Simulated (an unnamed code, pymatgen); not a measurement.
# The cell of NiS by four functionals, against the measured one

Millerite (NiS) (space group R3m, No. 160), a = 9.619 Å and c = 3.150 Å, as measured (Canadian Mineralogist 12, 253 (1974)). The cell and the atoms were relaxed at zero pressure with four functionals in the unnamed code.

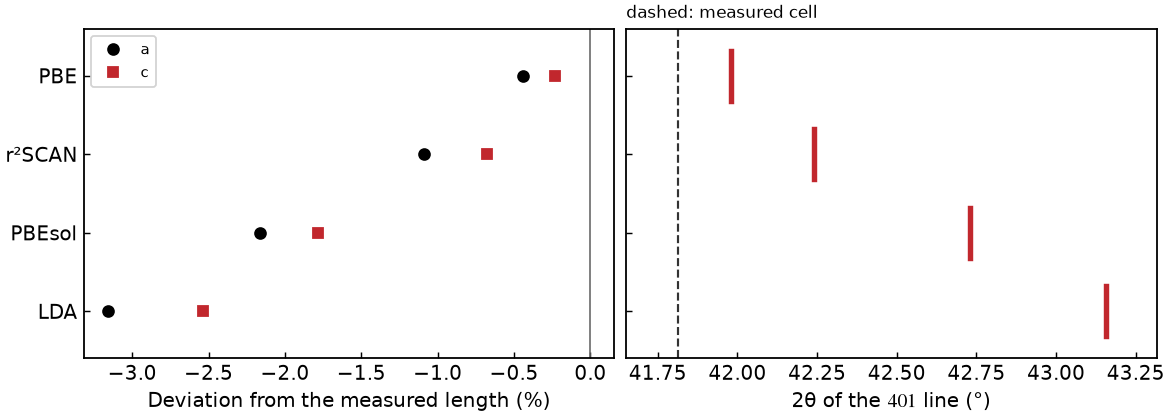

The volume deviates by −8.6 % with LDA, the smallest cell, to −1.1 % with PBE, the largest. LDA, PBEsol and PBE follow in their usual order: LDA binds most strongly, PBE least. In a powder pattern that matters: with X-rays of 1.2398 Å the (401) line stands at 41.81° for the measured cell and between 41.98° and 43.16° for the computed ones. The computed cells leave out thermal expansion and zero-point motion, which usually make a real cell slightly larger; the temperature of the measurement isn't recorded.

```
functional  a (Å)  c (Å)  volume (%)
  measured  9.619  3.150            
       LDA  9.315  3.070        −8.6
    PBEsol  9.411  3.094        −6.0
    r²SCAN  9.514  3.129        −2.8
       PBE  9.576  3.143        −1.1
```

Wall times of the underlying runs (NiS), all on 4 threads of Arm Neoverse V2, shared host:

| program | run | level | atoms | k-mesh | cutoff | wall time |
| --- | --- | --- | --- | --- | --- | --- |
| pymatgen | X-ray powder pattern | – | – | – | – | 1.3 s |
| unnamed code | cell relaxation | PBEsol, spin-polarised | 6 | 9×9×9 | 420 eV | 2.3 min |
| unnamed code | cell relaxation | PBE, spin-polarised | 6 | 9×9×9 | 420 eV | 1.7 min |
| unnamed code | cell relaxation | LDA, spin-polarised | 6 | 9×9×9 | 420 eV | 2.1 min |
| unnamed code | cell relaxation | r2SCAN, spin-polarised | 6 | 9×9×9 | 500 eV | 4.6 min |
